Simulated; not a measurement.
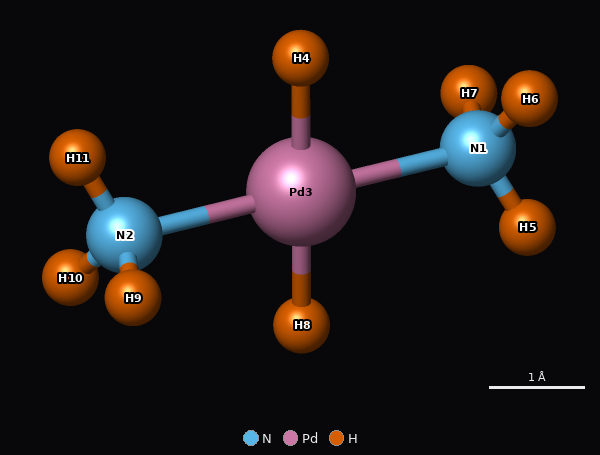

The input geometry (ball-and-stick view, seen at a tilt; atoms are numbered from 1 in the order of the input). Sticks mark near contacts. Bond lengths as drawn: H–N 1.02 Å, H–Pd 1.65 Å and N–Pd 2.05 Å.

**Run report: PdN2H8, single-point calculation**

PdN2H8, computed with RKS PBE0-D4/def2-SVP.

The geometry comes from this level: r2SCAN-D4/def2-SVP.

Input:
```yaml
crystal:
  periodic: [false, false, false]
  atoms:
    - {symbol: N, position_ang: [-0.009830, 2.053138, -0.017054]}
    - {symbol: N, position_ang: [0.011692, -2.052961, 0.016272]}
    - {symbol: Pd, position_ang: [0.003860, 0.000123, -0.000750]}
    - {symbol: H, position_ang: [1.653128, 0.019813, 0.029796]}
    - {symbol: H, position_ang: [-0.859580, 2.427121, -0.438162]}
    - {symbol: H, position_ang: [0.797429, 2.429646, -0.513497]}
    - {symbol: H, position_ang: [0.035730, 2.394085, 0.945124]}
    - {symbol: H, position_ang: [-1.646287, -0.020593, -0.030661]}
    - {symbol: H, position_ang: [-0.131996, -2.395237, -0.935674]}
    - {symbol: H, position_ang: [-0.748009, -2.420685, 0.589021]}
    - {symbol: H, position_ang: [0.893874, -2.434442, 0.355575]}
basis:
  gaussian: {orbitals: def2-SVP, initial_orbitals: start.molden}
hamiltonian: {xc: pbe0, dispersion: d4}
output: {orbitals: {seedname: orbitals}}
```

Hardware: 2 threads of Intel Xeon @ 2.90GHz, 163 GiB of memory available, shared host.

Run as:
```bash
dft run in.yaml --threads 2 --pin off --events-out ev --progress --plain --max-ram 4352MiB
```

What the program printed:
```
Functional definition: PBE0
  name "PBE0"
  cite "Adamo & Barone, J. Chem. Phys. 110, 6158 (1999) doi:10.1063/1.478522"
  cite "Perdew, Burke & Ernzerhof, Phys. Rev. Lett. 77, 3865 (1996) doi:10.1103/PhysRevLett.77.3865"
  parent pbe
  parameter a = 0.25
  parameter kappa = 0.804
  parameter beta = 0.06672455060314922
  exchange = (1 - a)*pbe_x(kappa = kappa, mu = beta*pi^2/3) + a*exact_x
  correlation = pbe_c(beta = beta)
1153 factors; their error is unknown
mean field evaluation 1: about -6536.0568 eV, gradient 1.2e2 eV
mean field evaluation 2: about -6565.2909 eV, gradient 4.2e1 eV
mean field evaluation 4: about -6584.0562 eV, gradient 1.2e0 eV
mean field evaluation 8: about -6584.1348 eV, gradient 1.7e-4 eV
mean field evaluation 16: about -6584.0666 eV, gradient 3.3e-2 eV
mean field -6584.13478681 eV, -241.9624905285 hartree, gradient 2.1e-5 eV, S^2 0.000000; 1 other end points of the search recorded, 0 dependent functions left out
reference -6584.13483565 eV, -241.9624923233 hartree; 20, 20 occupied and 79, 79 virtual orbitals, 1153 factors
Total energy: -6584.28997884 eV, -241.9681937305 hartree
```

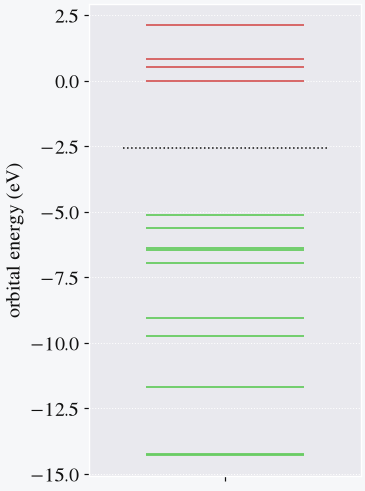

Orbital energies near the frontier; the dotted line parts filled from empty levels, and levels within 0.02 eV of each other stand side by side. Highest filled −5.12 eV, lowest empty 0.00 eV, 5.12 eV apart.

Summary:

| quantity | value |
| --- | --- |
| outcome | converged |
| total energy | −6584.2900 eV |
| mean-field energy | −6584.1348 eV |
| dispersion energy | −0.1551 eV |
| SCF solution under orbital rotations | stable |
| HOMO | −5.12 eV |
| LUMO | 0.00 eV |
| wall time | 2.1 s (CPU time 3.9 s) |
| peak memory | 0.2 GiB |
